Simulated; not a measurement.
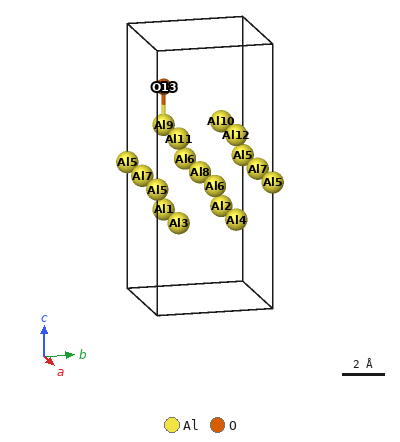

Figure 1. The structure as given in the input (ball-and-stick view of the cell of the calculation, with the vacuum cut short, seen slightly off an axis; atoms are numbered from 1 in the order of the input). An atom can appear more than once, as a periodic image.

Run report: Al₁₂O, geometry relaxation (part 1 of 2)

The run: geometry relaxation of Al₁₂O (slab, 13 atoms in the cell). Method and program: DFT PBE, scalar-relativistic, plane waves, PAW, PAW set soft_1, no spin polarisation.

The structure derives from an entry of the Crystallography Open Database. The input holds or restrains some coordinates. Forces given for the steps count only the free coordinates. Figures and captions count atoms from 1; the log counts them from 0 in places.

**Input file**
```yaml
crystal:
  lattice:
    - [5.7135165838, 0.0, 0.0]
    - [0.0, 5.7135165838, 0.0]
    - [0.0, 0.0, 19.6746954361]
  atoms:
    - { symbol: Al, position: [0.25, 0.25, 0.203306832] }
    - { symbol: Al, position: [0.25, 0.75, 0.203306832] }
    - { symbol: Al, position: [0.75, 0.25, 0.203306832] }
    - { symbol: Al, position: [0.75, 0.75, 0.203306832] }
    - { symbol: Al, position: [0.0, 0.0, 0.3092728611] }
    - { symbol: Al, position: [0.0, 0.5, 0.3092728611] }
    - { symbol: Al, position: [0.5, 0.0, 0.3092728611] }
    - { symbol: Al, position: [0.5, 0.5, 0.3092728611] }
    - { symbol: Al, position: [0.25, 0.25, 0.415492858] }
    - { symbol: Al, position: [0.25, 0.75, 0.415492858] }
    - { symbol: Al, position: [0.75, 0.25, 0.415492858] }
    - { symbol: Al, position: [0.75, 0.75, 0.415492858] }
    - { symbol: O, position: [0.25, 0.25, 0.511047069] }
basis:
  ecutwfc: 420
kpoints:
  mp_grid: { grid: [5, 5, 1] }
hamiltonian:
  xc: pbe
  pseudopotentials: { kind: paw, paw: { folder: soft_1 } }
scf:
  occupations: { method: gaussian, width: 0.1 }
output:
  forces: true
  eigenvalues: true
relax:
  adjacent_minimum: "off"
  f_tol: 0.025
  max_steps: 16
  constraints:
    - { sites: [0, 1, 2, 3, 4, 5, 6, 7, 8, 9, 10, 11] }
    - { sites: [12], fix: xy }
efield:
  axis: 3
  dipole_correction: true
  ramp_width: 0.04
```

Machine: 1 thread of AMD EPYC (Zen 3), 32 GiB of memory available, shared host.

Command:
```bash
dft run input.yaml --threads 1 --pin off --max-ram 3072MiB --backend cpu --events-out ev --progress --plain --runs-dir out
```

**What the program printed**
```
Engine: dft, x86_64-unknown-linux-gnu
Pseudopotentials: kind: paw
Pseudopotential: Al, paw, valence charge 3, recommended cutoff 420 eV (normal), [file]
Pseudopotential: O, paw, valence charge 6, recommended cutoff 420 eV (normal), [file]
Functional definition: PBE
  parameter kappa = 0.804
  parameter beta = 0.06672455060314922
  exchange = pbe_x(kappa = kappa, mu = beta*pi^2/3)
  correlation = pbe_c(beta = beta)
Crystal: 13 atoms, lattice volume = 642.266 Å³
Basis set: ecut = 420 eV, 12653 PW (Γ), exchange–correlation on 80×80×270 points (8 copies of the dense FFT grid, shifted against one another)
Bands: 34, of which v1, the nominal top of the filled ones, is band 21 counted from 1 (20 counted from 0)
Symmetry: 8 space group operations
Space group: P4mm (ITA 99), of the structure as read, at distance tolerance 8.6e-5 Å
k-points: 6 of 25
Non-local potential: Al, projectors of the file, l = 0: 2, l = 1: 2, l = 2: 1
Non-local potential: O, projectors of the file, l = 0: 2, l = 1: 2, l = 2: 1
PAW form: soft (Blöchl's): semilocal exchange-correlation on the pseudo side does not see the compensation charge
PAW one-centre angular grid: Al, 110 points (default); XC on 64 Gauss nodes
PAW one-centre angular grid: O, 110 points (default); XC on 64 Gauss nodes
Initial density: superposition of atomic densities (neutral atoms: chi_scale 0, normalization atom)
Initial wavefunctions: pseudopotential atomic-orbital guess
Functional: x = pbe(κ = 0.804, μ = 0.2195149727645171), c = pbe(β = 0.06672455060314922)
SCF iter   1: F=—  HF=-7016.675675 eV  |F-HF|=—  |Δ(HF+E_count)|=         —  Δρ=4.10e-2  dr2=2.29e1  ethr=3.10e-3  p=0.000 e·Å  D=1.67e-7 V/Å  ΔV_dip=-0.00 eV  dr2_dipole=4.36e0  V_vac-E_F(+/−)=6.41/6.41 eV  ⟨swp⟩=9.0  Hψ=1223  notcnv=0
efield: sawtooth ramp at fractional position 0.8372 (placed from the atoms, in the widest stretch of the axis that holds none; the zero of the levels goes with the place), width 0.0400; the density the first Hamiltonian is built on has a dipole p = 0.000 e·Å; the dipole correction subtracts the counter field D = 1.67e-7 V/Å, which shifts the + side's vacuum level by -0.00 eV against the − side's; the planar-averaged density in the ramp window peaks in size at 1.5e-7 e/Å³
preconditioner: auto → LDOS  [metal: Δε(μ)=0.008 eV  Ē_g=6.237 eV  σ=0.100 eV  W_gap=0.05  n_scr=66 (ndim 8)  ℏωp=9.3 eV  f_vac=0.499  D(μ)=6.68/eV (n_scr^D=28)  β→1.0]
SCF iter   2: F=—  HF=-7018.131160 eV  |F-HF|=—  |Δ(HF+E_count)|=    1.46e0  Δρ=9.80e-2  dr2=1.42e2  ethr=3.10e-3  p=-0.454 e·Å  D=-1.28e-1 V/Å  ΔV_dip=2.52 eV  dr2_dipole=2.75e1  V_vac-E_F(+/−)=6.35/3.84 eV  ⟨swp⟩=4.0  Hψ=634  notcnv=0  defer=31  recentre
SCF iter   3: F=—  HF=-7014.000638 eV  |F-HF|=—  |Δ(HF+E_count)|=    4.13e0  Δρ=2.73e-2  dr2=1.15e1  ethr=3.10e-3  p=-0.119 e·Å  D=-3.36e-2 V/Å  ΔV_dip=0.66 eV  dr2_dipole=2.69e0  V_vac-E_F(+/−)=6.26/5.60 eV  ⟨swp⟩=4.2  Hψ=628  notcnv=0  defer=18
SCF iter   4: F=—  HF=-7012.276252 eV  |F-HF|=—  |Δ(HF+E_count)|=    1.72e0  Δρ=8.15e-3  dr2=1.37e0  ethr=3.10e-3  p=-0.321 e·Å  D=-9.05e-2 V/Å  ΔV_dip=1.78 eV  dr2_dipole=3.41e-1  V_vac-E_F(+/−)=6.34/4.55 eV  ⟨swp⟩=2.2  Hψ=423  notcnv=0  defer=33
SCF iter   5: F=—  HF=-7012.169635 eV  |F-HF|=—  |Δ(HF+E_count)|=   1.07e-1  Δρ=2.52e-3  dr2=1.62e-1  ethr=3.10e-3  p=-0.376 e·Å  D=-1.06e-1 V/Å  ΔV_dip=2.09 eV  dr2_dipole=4.75e-2  V_vac-E_F(+/−)=6.55/4.47 eV  ⟨swp⟩=1.0  Hψ=223  notcnv=0  defer=33
SCF iter   6: F=—  HF=-7012.169545 eV  |F-HF|=—  |Δ(HF+E_count)|=   9.03e-5  Δρ=3.54e-3  dr2=2.35e-1  ethr=3.85e-4  p=-0.439 e·Å  D=-1.24e-1 V/Å  ΔV_dip=2.43 eV  dr2_dipole=5.41e-2  V_vac-E_F(+/−)=6.77/4.33 eV  ⟨swp⟩=1.7  Hψ=226  notcnv=0  defer=34
SCF iter   7: F=—  HF=-7012.159890 eV  |F-HF|=—  |Δ(HF+E_count)|=   9.65e-3  Δρ=1.37e-3  dr2=4.06e-2  ethr=3.85e-4  p=-0.430 e·Å  D=-1.21e-1 V/Å  ΔV_dip=2.38 eV  dr2_dipole=9.98e-3  V_vac-E_F(+/−)=6.74/4.36 eV  ⟨swp⟩=1.0  Hψ=222  notcnv=0  defer=34
SCF iter   8: F=—  HF=-7012.157574 eV  |F-HF|=—  |Δ(HF+E_count)|=   2.32e-3  Δρ=2.36e-4  dr2=1.73e-3  ethr=9.66e-5  p=-0.422 e·Å  D=-1.19e-1 V/Å  ΔV_dip=2.34 eV  dr2_dipole=5.06e-4  V_vac-E_F(+/−)=6.72/4.38 eV  ⟨swp⟩=1.0  Hψ=169  notcnv=0  defer=34
SCF iter   9: F=—  HF=-7012.157209 eV  |F-HF|=—  |Δ(HF+E_count)|=   3.65e-4  Δρ=9.73e-5  dr2=1.00e-4  ethr=4.11e-6  p=-0.419 e·Å  D=-1.18e-1 V/Å  ΔV_dip=2.32 eV  dr2_dipole=1.70e-5  V_vac-E_F(+/−)=6.70/4.38 eV  ⟨swp⟩=2.0  Hψ=290  notcnv=0  defer=34
SCF iter  10: F=-7012.157205 eV  HF=-7012.157207 eV  |F-HF|=1.91e-6  |Δ(HF+E_count)|=   2.30e-6  Δρ=1.60e-5  dr2=2.45e-6  ethr=3.72e-8  p=-0.419 e·Å  D=-1.18e-1 V/Å  ΔV_dip=2.32 eV  dr2_dipole=3.19e-7  V_vac-E_F(+/−)=6.71/4.38 eV  ⟨swp⟩=17.7  Hψ=1477  notcnv=0
SCF 1 converged in 10 iterations: F = -7012.157205 eV  dr2 = 2.45e-6
  greatest PAW one-centre occupation: 0.876 electrons in one spin orbital (limit 2), on the O atom at site 12 (counted from 0), in its partial waves of l = 0
relax step   1: F+E_penalty+E_count = -7012.15720472 eV  Δ(F+E_penalty+E_count) = +0.000e0 eV  max|allowed force component| = 3.832e0 eV/Å  Δτ_max = 0.0000 Å  (10 SCF iters, dr2 threshold 1.56e-5 eV, accepted)
Initial density: handed on by an earlier stage of this run
Initial wavefunctions: those handed on with the density
iter 1 solved again at ethr=9.63e-4 eV; its pass at ethr=3.10e-3 eV (dr2=4.05e-1 eV) is discarded
SCF iter   1: F=—  HF=-7012.586940 eV  |F-HF|=—  |Δ(HF+E_count)|=         —  Δρ=6.89e-3  dr2=4.25e-1  ethr=9.63e-4  p=-0.419 e·Å  D=-1.18e-1 V/Å  ΔV_dip=2.32 eV  dr2_dipole=3.76e-2  V_vac-E_F(+/−)=6.74/4.42 eV  ⟨swp⟩=1.0  Hψ=746  notcnv=0  defer=33
efield: sawtooth ramp at fractional position 0.8372 (handed on by an earlier solve), width 0.0400; the density the first Hamiltonian is built on has a dipole p = -0.419 e·Å; the dipole correction subtracts the counter field D = -1.18e-1 V/Å, which shifts the + side's vacuum level by +2.32 eV against the − side's; the planar-averaged density in the ramp window peaks in size at 1.8e-6 e/Å³
preconditioner: auto → LDOS  [metal: Δε(μ)=0.024 eV  Ē_g=5.754 eV  σ=0.100 eV  W_gap=0.13  n_scr=66 (ndim 8)  ℏωp=9.3 eV  f_vac=0.522  D(μ)=10.41/eV (n_scr^D=66)  β→1.0]
SCF iter   2: F=—  HF=-7012.535621 eV  |F-HF|=—  |Δ(HF+E_count)|=   5.13e-2  Δρ=1.81e-3  dr2=4.91e-2  ethr=9.63e-4  p=-0.383 e·Å  D=-1.08e-1 V/Å  ΔV_dip=2.12 eV  dr2_dipole=1.01e-2  V_vac-E_F(+/−)=6.52/4.40 eV  ⟨swp⟩=2.0  Hψ=251  notcnv=0  defer=33
SCF iter   3: F=—  HF=-7012.535636 eV  |F-HF|=—  |Δ(HF+E_count)|=   1.55e-5  Δρ=8.16e-4  dr2=9.19e-3  ethr=1.17e-4  p=-0.389 e·Å  D=-1.10e-1 V/Å  ΔV_dip=2.16 eV  dr2_dipole=1.75e-3  V_vac-E_F(+/−)=6.55/4.39 eV  ⟨swp⟩=1.8  Hψ=213  notcnv=0  defer=32
SCF iter   4: F=—  HF=-7012.534766 eV  |F-HF|=—  |Δ(HF+E_count)|=   8.70e-4  Δρ=1.36e-4  dr2=2.51e-4  ethr=2.19e-5  p=-0.388 e·Å  D=-1.09e-1 V/Å  ΔV_dip=2.15 eV  dr2_dipole=8.65e-5  V_vac-E_F(+/−)=6.54/4.39 eV  ⟨swp⟩=2.0  Hψ=294  notcnv=0  defer=32
SCF iter   5: F=-7012.534744 eV  HF=-7012.534780 eV  |F-HF|=3.64e-5  |Δ(HF+E_count)|=   1.39e-5  Δρ=6.26e-5  dr2=4.99e-5  ethr=2.38e-7  p=-0.390 e·Å  D=-1.10e-1 V/Å  ΔV_dip=2.16 eV  dr2_dipole=5.16e-6  V_vac-E_F(+/−)=6.55/4.39 eV  ⟨swp⟩=14.0  Hψ=1384  notcnv=0
SCF 2 converged in 5 iterations: F = -7012.534744 eV  dr2 = 4.99e-5
relax step   2: F+E_penalty+E_count = -7012.53474355 eV  Δ(F+E_penalty+E_count) = -3.775e-1 eV  max|allowed force component| = 2.401e0 eV/Å  Δτ_max = 0.1175 Å  (5 SCF iters, dr2 threshold 1.00e-4 eV, accepted)
iter 1 solved again at ethr=1.75e-3 eV; its pass at ethr=3.10e-3 eV (dr2=7.36e-1 eV) is discarded
SCF iter   1: F=—  HF=-7012.736687 eV  |F-HF|=—  |Δ(HF+E_count)|=         —  Δρ=9.65e-3  dr2=7.79e-1  ethr=1.75e-3  p=-0.390 e·Å  D=-1.10e-1 V/Å  ΔV_dip=2.16 eV  dr2_dipole=4.91e-2  V_vac-E_F(+/−)=6.59/4.43 eV  ⟨swp⟩=1.0  Hψ=764  notcnv=0  defer=33
efield: sawtooth ramp at fractional position 0.8372 (handed on by an earlier solve), width 0.0400; the density the first Hamiltonian is built on has a dipole p = -0.390 e·Å; the dipole correction subtracts the counter field D = -1.10e-1 V/Å, which shifts the + side's vacuum level by +2.16 eV against the − side's; the planar-averaged density in the ramp window peaks in size at 1.7e-6 e/Å³
preconditioner: auto → LDOS  [metal: Δε(μ)=0.084 eV  Ē_g=5.841 eV  σ=0.100 eV  W_gap=0.39  n_scr=66 (ndim 8)  ℏωp=9.3 eV  f_vac=0.525  D(μ)=11.12/eV (n_scr^D=66)  β→1.0]
SCF iter   2: F=—  HF=-7012.614430 eV  |F-HF|=—  |Δ(HF+E_count)|=   1.22e-1  Δρ=2.30e-3  dr2=6.93e-2  ethr=1.75e-3  p=-0.333 e·Å  D=-9.38e-2 V/Å  ΔV_dip=1.85 eV  dr2_dipole=1.54e-2  V_vac-E_F(+/−)=6.26/4.42 eV  ⟨swp⟩=2.0  Hψ=335  notcnv=0  defer=33
SCF iter   3: F=—  HF=-7012.612461 eV  |F-HF|=—  |Δ(HF+E_count)|=   1.97e-3  Δρ=1.16e-3  dr2=1.88e-2  ethr=1.65e-4  p=-0.346 e·Å  D=-9.74e-2 V/Å  ΔV_dip=1.92 eV  dr2_dipole=3.80e-3  V_vac-E_F(+/−)=6.32/4.41 eV  ⟨swp⟩=2.2  Hψ=299  notcnv=0  defer=34
SCF iter   4: F=—  HF=-7012.610674 eV  |F-HF|=—  |Δ(HF+E_count)|=   1.79e-3  Δρ=1.81e-4  dr2=4.14e-4  ethr=4.48e-5  p=-0.348 e·Å  D=-9.79e-2 V/Å  ΔV_dip=1.93 eV  dr2_dipole=1.41e-4  V_vac-E_F(+/−)=6.33/4.40 eV  ⟨swp⟩=2.0  Hψ=204  notcnv=0  defer=34
SCF iter   5: F=-7012.610665 eV  HF=-7012.610728 eV  |F-HF|=6.27e-5  |Δ(HF+E_count)|=   5.40e-5  Δρ=7.86e-5  dr2=8.22e-5  ethr=2.38e-7  p=-0.350 e·Å  D=-9.86e-2 V/Å  ΔV_dip=1.94 eV  dr2_dipole=8.72e-6  V_vac-E_F(+/−)=6.34/4.40 eV  ⟨swp⟩=14.3  Hψ=1429  notcnv=0
SCF 3 converged in 5 iterations: F = -7012.610665 eV  dr2 = 8.22e-5
  greatest PAW one-centre occupation: 0.878 electrons in one spin orbital (limit 2), on the O atom at site 12 (counted from 0), in its partial waves of l = 0
relax step   3: F+E_penalty+E_count = -7012.61066503 eV  Δ(F+E_penalty+E_count) = -7.592e-2 eV  max|allowed force component| = 2.115e0 eV/Å  Δτ_max = 0.1593 Å  (5 SCF iters, dr2 threshold 1.00e-4 eV, accepted)
SCF iter   1: F=—  HF=-7012.689725 eV  |F-HF|=—  |Δ(HF+E_count)|=         —  Δρ=4.29e-3  dr2=1.66e-1  ethr=2.87e-3  p=-0.350 e·Å  D=-9.86e-2 V/Å  ΔV_dip=1.94 eV  dr2_dipole=1.36e-2  V_vac-E_F(+/−)=6.32/4.38 eV  ⟨swp⟩=2.0  Hψ=393  notcnv=0  defer=26
efield: sawtooth ramp at fractional position 0.8372 (handed on by an earlier solve), width 0.0400; the density the first Hamiltonian is built on has a dipole p = -0.350 e·Å; the dipole correction subtracts the counter field D = -9.86e-2 V/Å, which shifts the + side's vacuum level by +1.94 eV against the − side's; the planar-averaged density in the ramp window peaks in size at 1.8e-6 e/Å³
preconditioner: auto → LDOS  [metal: Δε(μ)=0.020 eV  Ē_g=5.742 eV  σ=0.100 eV  W_gap=0.11  n_scr=66 (ndim 8)  ℏωp=9.3 eV  f_vac=0.525  D(μ)=10.17/eV (n_scr^D=66)  β→1.0]
SCF iter   2: F=—  HF=-7012.668311 eV  |F-HF|=—  |Δ(HF+E_count)|=   2.14e-2  Δρ=1.21e-3  dr2=1.84e-2  ethr=3.95e-4  p=-0.370 e·Å  D=-1.04e-1 V/Å  ΔV_dip=2.05 eV  dr2_dipole=3.47e-3  V_vac-E_F(+/−)=6.44/4.39 eV  ⟨swp⟩=2.0  Hψ=329  notcnv=0  defer=32
SCF iter   3: F=—  HF=-7012.668630 eV  |F-HF|=—  |Δ(HF+E_count)|=   3.19e-4  Δρ=6.22e-4  dr2=4.96e-3  ethr=4.37e-5  p=-0.367 e·Å  D=-1.03e-1 V/Å  ΔV_dip=2.03 eV  dr2_dipole=7.78e-4  V_vac-E_F(+/−)=6.42/4.39 eV  ⟨swp⟩=2.2  Hψ=255  notcnv=0  defer=32
SCF iter   4: F=—  HF=-7012.668230 eV  |F-HF|=—  |Δ(HF+E_count)|=   4.00e-4  Δρ=1.14e-4  dr2=2.52e-4  ethr=1.18e-5  p=-0.368 e·Å  D=-1.04e-1 V/Å  ΔV_dip=2.04 eV  dr2_dipole=8.35e-5  V_vac-E_F(+/−)=6.43/4.39 eV  ⟨swp⟩=2.0  Hψ=206  notcnv=0  defer=32
SCF iter   5: F=-7012.668230 eV  HF=-7012.668241 eV  |F-HF|=1.14e-5  |Δ(HF+E_count)|=   1.15e-5  Δρ=3.62e-5  dr2=1.63e-5  ethr=2.38e-7  p=-0.367 e·Å  D=-1.03e-1 V/Å  ΔV_dip=2.04 eV  dr2_dipole=2.92e-6  V_vac-E_F(+/−)=6.43/4.39 eV  ⟨swp⟩=12.5  Hψ=1328  notcnv=0
SCF 4 converged in 5 iterations: F = -7012.668230 eV  dr2 = 1.63e-5
  greatest PAW one-centre occupation: 0.877 electrons in one spin orbital (limit 2), on the O atom at site 12 (counted from 0), in its partial waves of l = 0
relax step   4: F+E_penalty+E_count = -7012.66822963 eV  Δ(F+E_penalty+E_count) = -5.756e-2 eV  max|allowed force component| = 1.541e-1 eV/Å  Δτ_max = 0.0627 Å  (5 SCF iters, dr2 threshold 1.00e-4 eV, accepted)
SCF iter   1: F=—  HF=-7012.668810 eV  |F-HF|=—  |Δ(HF+E_count)|=         —  Δρ=3.40e-4  dr2=9.44e-4  ethr=2.21e-5  p=-0.367 e·Å  D=-1.03e-1 V/Å  ΔV_dip=2.04 eV  dr2_dipole=3.82e-5  V_vac-E_F(+/−)=6.43/4.40 eV  ⟨swp⟩=1.5  Hψ=303  notcnv=0
efield: sawtooth ramp at fractional position 0.8372 (handed on by an earlier solve), width 0.0400; the density the first Hamiltonian is built on has a dipole p = -0.367 e·Å; the dipole correction subtracts the counter field D = -1.03e-1 V/Å, which shifts the + side's vacuum level by +2.04 eV against the − side's; the planar-averaged density in the ramp window peaks in size at 2.0e-6 e/Å³
preconditioner: auto → LDOS  [metal: Δε(μ)=0.107 eV  Ē_g=5.765 eV  σ=0.100 eV  W_gap=0.46  n_scr=66 (ndim 8)  ℏωp=9.3 eV  f_vac=0.525  D(μ)=10.53/eV (n_scr^D=66)  β→1.0]
SCF iter   2: F=—  HF=-7012.668577 eV  |F-HF|=—  |Δ(HF+E_count)|=   2.33e-4  Δρ=8.89e-5  dr2=9.62e-5  ethr=2.25e-6  p=-0.365 e·Å  D=-1.03e-1 V/Å  ΔV_dip=2.02 eV  dr2_dipole=1.28e-5  V_vac-E_F(+/−)=6.42/4.40 eV  ⟨swp⟩=2.0  Hψ=361  notcnv=0
SCF iter   3: F=—  HF=-7012.668610 eV  |F-HF|=—  |Δ(HF+E_count)|=   3.31e-5  Δρ=3.78e-5  dr2=1.83e-5  ethr=2.29e-7  p=-0.365 e·Å  D=-1.03e-1 V/Å  ΔV_dip=2.03 eV  dr2_dipole=2.17e-6  V_vac-E_F(+/−)=6.42/4.40 eV  ⟨swp⟩=2.0  Hψ=205  notcnv=0
SCF iter   4: F=-7012.668610 eV  HF=-7012.668610 eV  |F-HF|=2.82e-7  |Δ(HF+E_count)|=   2.97e-7  Δρ=8.19e-6  dr2=6.92e-7  ethr=3.53e-9  p=-0.365 e·Å  D=-1.03e-1 V/Å  ΔV_dip=2.03 eV  dr2_dipole=8.26e-8  V_vac-E_F(+/−)=6.42/4.40 eV  ⟨swp⟩=9.8  Hψ=1173  notcnv=0
SCF 5 converged in 4 iterations: F = -7012.668610 eV  dr2 = 6.92e-7
relax step   5: F+E_penalty+E_count = -7012.66860997 eV  Δ(F+E_penalty+E_count) = -3.803e-4 eV  max|allowed force component| = 6.742e-3 eV/Å  Δτ_max = 0.0047 Å  (4 SCF iters, dr2 threshold 1.48e-6 eV, accepted)
iter 1 solved again at ethr=1.78e-9 eV; its pass at ethr=3.10e-3 eV (dr2=7.46e-7 eV) is discarded
SCF iter   1: F=—  HF=-7012.668674 eV  |F-HF|=—  |Δ(HF+E_count)|=         —  Δρ=8.88e-6  dr2=7.56e-7  ethr=1.78e-9  p=-0.365 e·Å  D=-1.03e-1 V/Å  ΔV_dip=2.03 eV  dr2_dipole=6.89e-8  V_vac-E_F(+/−)=6.42/4.40 eV  ⟨swp⟩=1.0  Hψ=552  notcnv=0
efield: sawtooth ramp at fractional position 0.8372 (handed on by an earlier solve), width 0.0400; the density the first Hamiltonian is built on has a dipole p = -0.365 e·Å; the dipole correction subtracts the counter field D = -1.03e-1 V/Å, which shifts the + side's vacuum level by +2.03 eV against the − side's; the planar-averaged density in the ramp window peaks in size at 2.0e-6 e/Å³
preconditioner: auto → LDOS  [metal: Δε(μ)=0.107 eV  Ē_g=5.764 eV  σ=0.100 eV  W_gap=0.46  n_scr=66 (ndim 8)  ℏωp=9.3 eV  f_vac=0.525  D(μ)=10.50/eV (n_scr^D=66)  β→1.0]
SCF iter   2: F=—  HF=-7012.668611 eV  |F-HF|=—  |Δ(HF+E_count)|=   6.39e-5  Δρ=3.44e-6  dr2=1.32e-7  ethr=1.78e-9  p=-0.365 e·Å  D=-1.03e-1 V/Å  ΔV_dip=2.03 eV  dr2_dipole=1.07e-8  V_vac-E_F(+/−)=6.42/4.40 eV  ⟨swp⟩=2.0  Hψ=299  notcnv=0
SCF iter   3: F=-7012.668611 eV  HF=-7012.668611 eV  |F-HF|=4.77e-9  |Δ(HF+E_count)|=   3.91e-8  Δρ=1.84e-6  dr2=3.33e-8  ethr=2.38e-10  p=-0.365 e·Å  D=-1.03e-1 V/Å  ΔV_dip=2.03 eV  dr2_dipole=2.51e-9  V_vac-E_F(+/−)=6.42/4.40 eV  ⟨swp⟩=6.0  Hψ=809  notcnv=0
SCF 6 converged in 3 iterations: F = -7012.668611 eV  dr2 = 3.33e-8
relax step   6: F+E_penalty+E_count = -7012.66861055 eV  Δ(F+E_penalty+E_count) = -5.815e-7 eV  max|allowed force component| = 6.407e-3 eV/Å  Δτ_max = 0.0000 Å  (3 SCF iters, accepted)
```
